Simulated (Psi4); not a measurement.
**r2SCAN/def2-SVP run of C6H6 (fulvene)**

Aim: the vertical ionisation energy of C6H6 (fulvene) at r2SCAN/def2-SVP, from 2 runs. 

The results are computed with Psi4 1.11.

1 further run of the same task is left out (set aside as unsound or not needed).

**Measured values to compare with.**

NIST CCCBDB quotes, for the gas: dipole moment 0.42 D.

The results are compared with them further down.

## Step 1: The system as given

The species is C6H6 (12 atoms), meant as a singlet with charge 0. SMILES: `C=C1C=CC=C1`. The coordinates come from a PBE0-D4/def2-TZVP relaxation.

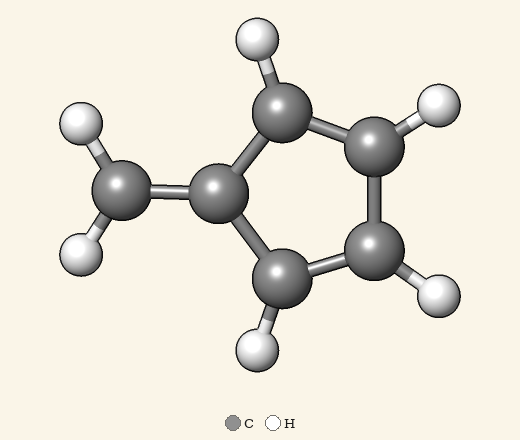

Viewed from a chosen angle; carbon grey, hydrogen white.

## Step 2: The energy at r2SCAN/def2-SVP

Input file run.py:

```python
import psi4

psi4.set_memory('1600 MB')
psi4.set_num_threads(1)
psi4.set_output_file('output.dat', False)

geom = psi4.geometry("""
0 1
C     -1.54598494    -3.01902646     1.71322570
C     -0.51003708    -1.01629471     0.57731133
C      1.23380219     0.81333812     1.70566680
C      1.82320777     2.52750869    -0.07880158
C      0.49416338     1.88481284    -2.42395170
C     -0.89119484    -0.21429494    -2.04411675
H     -2.82211699    -4.27040310     0.71148189
H     -1.14404020    -3.45857675     3.67381656
H      1.89426147     0.74568593     3.63658895
H      3.07061598     4.13150823     0.14475302
H      0.62965674     2.95099632    -4.16287768
H     -2.08701353    -1.17956705    -3.38884586
units bohr
symmetry c1
""")

psi4.set_options({
    'reference': 'rks',
    'puream': True,
    'e_convergence': 1e-09,
    'd_convergence': 1e-08,
    'scf_type': 'pk',
    'dft_radial_points': 99,
    'dft_spherical_points': 590,
})

e_tot, wfn = psi4.energy('r2scan/def2-SVP', molecule=geom, return_wfn=True)
psi4.oeprop(wfn, 'QUADRUPOLE', 'MULLIKEN_CHARGES', 'WIBERG_LOWDIN_INDICES')
print(f'total energy {e_tot:.8f} hartree = {e_tot * 27.211386:.5f} eV')
```

On the command line:

```
$ python run.py
```

output.dat:

```text
[...]
  Running in c1 symmetry.
[...]
  Nuclear repulsion =  201.663546934606927
[...]
  Multiplicity = 1
[...]
  Nalpha       = 21
  Nbeta        = 21
[...]
    Number of basis functions: 114
[...]
   @RKS iter   1:  -231.44322223713490    6.87803e-02   7.31732e-03 ADIIS/DIIS
[...]
   @RKS iter  13:  -231.87692753825948   -4.86011e-12   1.43870e-09 DIIS
[...]
    Orbital Energies [Eh]
    ---------------------
    Doubly Occupied:
       1A    -10.069220     2A    -10.061400     3A    -10.046997
       4A    -10.046935     5A    -10.039802     6A    -10.039798
       7A     -0.827910     8A     -0.720195     9A     -0.668107
      10A     -0.595217    11A     -0.507974    12A     -0.495743
      13A     -0.471065    14A     -0.409194    15A     -0.367586
      16A     -0.362916    17A     -0.349973    18A     -0.337156
      19A     -0.315469    20A     -0.245565    21A     -0.200993
[...]
  @RKS Final Energy:  -231.87692753825948
   => Energetics <=
    Nuclear Repulsion Energy =            201.6635469346069272
    One-Electron Energy =                -710.1220357341779845
    Two-Electron Energy =                 311.1571436388039160
    DFT Exchange-Correlation Energy =     -34.5755823774923314
    Empirical Dispersion Energy =           0.0000000000000000
    VV10 Nonlocal Energy =                  0.0000000000000000
    Total Energy =                       -231.8769275382594799
[...]
 Multipole Moments:
 ------------------------------------------------------------------------------------
     Multipole            Electronic (a.u.)      Nuclear  (a.u.)        Total (a.u.)
 ------------------------------------------------------------------------------------
 L = 1.  Multiply by 2.5417464519 to convert [e a0] to [Debye]
 Dipole X            :          0.3781868           -0.4862972           -0.1081104
 Dipole Y            :          0.7319531           -0.9411144           -0.2091613
 Dipole Z            :         -0.4148736            0.5334308            0.1185572
 Magnitude           :                                                    0.2636136
 L = 2.  Multiply by 1.3450342976 to convert [e a0^2] to [Debye ang]
 Quadrupole XX       :       -104.9907654           78.0192084          -26.9715571
 Quadrupole XY       :       -102.8633878          105.5966407            2.7332528
[...]
  Mulliken Charges: (a.u.)
   Center  Symbol    Alpha    Beta     Spin     Total
       1     C     3.01463  3.01463  0.00000 -0.02926
       2     C     3.02057  3.02057  0.00000 -0.04113
       3     C     3.00672  3.00672  0.00000 -0.01345
       4     C     3.00725  3.00725  0.00000 -0.01451
       5     C     3.00725  3.00725  0.00000 -0.01451
       6     C     3.00674  3.00674  0.00000 -0.01349
       7     H     0.47628  0.47628  0.00000  0.04744
       8     H     0.47626  0.47626  0.00000  0.04748
       9     H     0.49803  0.49803  0.00000  0.00394
      10     H     0.49413  0.49413  0.00000  0.01175
      11     H     0.49412  0.49412  0.00000  0.01176
[...]
```

On the terminal:

```text
total energy -231.87692754 hartree = -6309.69258 eV
```

It took 94 s on 1 thread of Intel Xeon Platinum 8375C at 2.90GHz (Ice Lake), shared host; peak memory 0.71 GiB.

## Step 3: The doublet cation at the same level

Input file c6h6.dat:

```
memory 1600 mb

molecule m {
  1 2
  C
  C 1 r2
  C 2 r3 1 a3
  C 3 r4 2 a4 1 d4
  C 4 r5 3 a5 2 d5
  C 5 r6 4 a6 3 d6
  H 1 r7 2 a7 6 d7
  H 1 r8 7 a8 2 d8
  H 3 r9 4 a9 5 d9
  H 4 r10 3 a10 9 d10
  H 5 r11 6 a11 2 d11
  H 6 r12 5 a12 11 d12

  r2 = 1.336047
  r3 = 1.464752
  a3 = 126.8287
  r4 = 1.346037
  a4 = 107.78541
  d4 = 179.96819
  r5 = 1.466417
  a5 = 109.04265
  d5 = 0.0041
  r6 = 1.345999
  a6 = 109.04072
  d6 = -0.00142
  r7 = 1.084226
  a7 = 121.33672
  d7 = -0.00042
  r8 = 1.08432
  a8 = 117.32068
  d8 = -179.98648
  r9 = 1.080512
  a9 = 127.64726
  d9 = -179.99396
  r10 = 1.081752
  a10 = 126.40277
  d10 = 0.00257
  r11 = 1.081772
  a11 = 126.40885
  d11 = 179.99317
  r12 = 1.080614
  a12 = 127.64034
  d12 = -0.01043
  symmetry c1
  no_reorient
  no_com
}

set {
  basis def2-SVP
  reference uks
  puream true
  e_convergence 1e-09
  d_convergence 1e-08
  scf_type pk
  dft_radial_points 99
  dft_spherical_points 590
  maxiter 200
}

e, wfn = energy('r2scan', return_wfn=True)
oeprop(wfn, 'MAYER_INDICES', 'WIBERG_LOWDIN_INDICES', 'MULLIKEN_CHARGES', title='R2SCAN')
```

On the command line:

```
$ psi4 -n 1 c6h6.dat c6h6.out
```

c6h6.out (excerpt; [...] marks lines left out):

```text
[...]
  Running in c1 symmetry.
[...]
  Nuclear repulsion =  201.663544855809675
[...]
  Multiplicity = 2
[...]
  Nalpha       = 21
  Nbeta        = 20
[...]
    Number of basis functions: 114
[...]
   @UKS iter   1:  -231.33125941954964    1.80743e-01   5.50381e-03 DIIS/ADIIS
[...]
   @UKS iter  17:  -231.57257013165429   -6.79279e-12   7.93496e-09 DIIS
[...]
   @S^2 Observed:                7.654775472E-01
[...]
  @UKS Final Energy:  -231.57257013165429
   => Energetics <=
    Nuclear Repulsion Energy =            201.6635448558096755
    One-Electron Energy =                -700.3875621457357283
    Two-Electron Energy =                 301.4399431643818161
    DFT Exchange-Correlation Energy =     -34.2884960061100657
    Empirical Dispersion Energy =           0.0000000000000000
    VV10 Nonlocal Energy =                  0.0000000000000000
    Total Energy =                       -231.5725701316542882
[...]
 Multipole Moments:
 ------------------------------------------------------------------------------------
     Multipole            Electronic (a.u.)      Nuclear  (a.u.)        Total (a.u.)
 ------------------------------------------------------------------------------------
 L = 1.  Multiply by 2.5417464519 to convert [e a0] to [Debye]
 Dipole X            :         -0.0003082            0.0004967            0.0001884
 Dipole Y            :         -0.0000776            0.0000546           -0.0000230
 Dipole Z            :          1.1189479           -1.1860569           -0.0671090
 Magnitude           :                                                    0.0671093
[...]
  Mulliken Charges: (a.u.)
   Center  Symbol    Alpha    Beta     Spin     Total
       1     C     2.93409  2.98085 -0.04676  0.08505
       2     C     3.02047  3.15516 -0.13470 -0.17563
       3     C     3.18948  2.63589  0.55359  0.17463
       4     C     3.01539  2.94822  0.06717  0.03639
       5     C     3.01544  2.94817  0.06727  0.03638
       6     C     3.18944  2.63599  0.55345  0.17457
       7     H     0.44291  0.44184  0.00107  0.11524
       8     H     0.44289  0.44182  0.00107  0.11529
       9     H     0.43402  0.45837 -0.02435  0.10761
      10     H     0.44094  0.44767 -0.00673  0.11139
      11     H     0.44093  0.44767 -0.00673  0.11140
[...]
```

It took 2.9 min on 1 thread of Intel Xeon Platinum 8375C at 2.90GHz (Ice Lake), shared host; peak memory 0.7 GiB.

## Step 4: What came out

At r2SCAN/def2-SVP:

```
                                          quantity          value
                        singlet C6H6: total energy  -231.87693 Eh
                       singlet C6H6: dipole moment         0.67 D
                         singlet C6H6: HOMO energy       -5.47 eV
                         singlet C6H6: LUMO energy       -2.64 eV
                       singlet C6H6: HOMO–LUMO gap        2.83 eV
                      doublet cation: total energy  -231.57257 Eh
doublet cation: HOMO energy (highest over α and β)      -12.53 eV
 doublet cation: LUMO energy (lowest over α and β)      -11.04 eV
                              doublet cation: ⟨S²⟩          0.765
vertical ionisation energy (to the doublet cation)       8.282 eV
```

The vertical ionisation energy comes to 8.28 eV (799 kJ/mol). The negative HOMO energy of the first species, 5.47 eV, lies 2.81 eV below that difference. At r2SCAN/def2-SVP: Experiment gives 0.42 D for the dipole moment (NIST CCCBDB), so the computed value is 0.25 D (60 %) too high. Mulliken charges (doublet cation) run from -0.18 on C2 to +0.17 on C3.
